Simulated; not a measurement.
# Electronic density of states of SnS

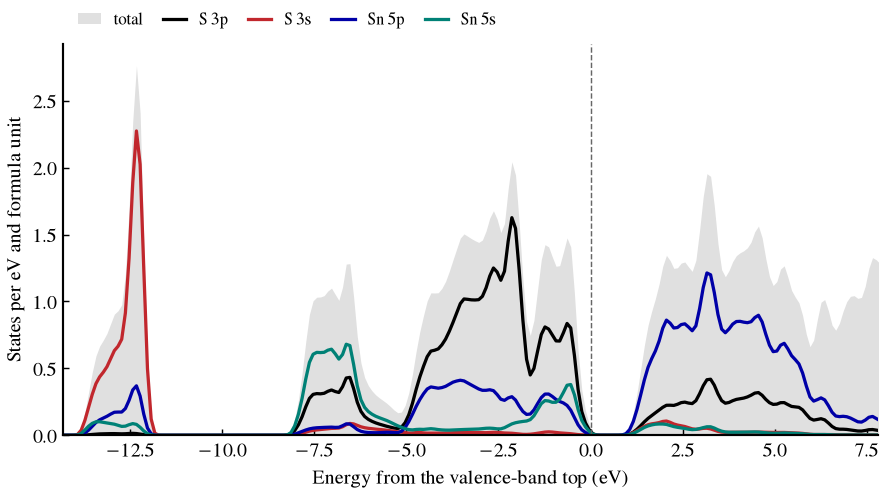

SnS in the orthorhombic space group Pnma, with a = 11.200 Å, b = 3.987 Å and c = 4.334 Å. Calculated with the PBE functional (a plane-wave cutoff of 420 eV and 2 × 6 × 6 k-points); the density of states was taken on 4 × 10 × 10 k-points. The curves are smoothed (Gaussian, σ = 0.1 eV). Zero is the top of the valence band.

At the top of the valence band, within 1 eV of its edge, the states are a mix of S 3p (56 %), Sn 5s (25 %) and Sn 5p (16 %). Above the gap of 0.8 eV, the first 1.5 eV of empty states are mostly Sn 5p (63 %) with S 3p (16 %). The tallest filled peak in the plot stands near −12.3 eV and is mainly S 3s (82 %) with Sn 5p (13 %). Two groups of filled states stand apart in the plot, 4.1 eV from each other: 8 electrons per formula unit between −7.9 and 0.0 eV (S 3p leads) and 2 electrons per formula unit between −13.7 and −12.0 eV (S 3s leads).

PBE as a rule gives too small a gap. The run has no spin–orbit coupling, which matters for Sn.

Measured cost: 71 s on 2 threads of Arm Neoverse V1, shared host (SCF, bands and DOS, PBE, SnS, 8 atoms, k-mesh 2×6×6, cutoff 420 eV, dense mesh 4×10×10).
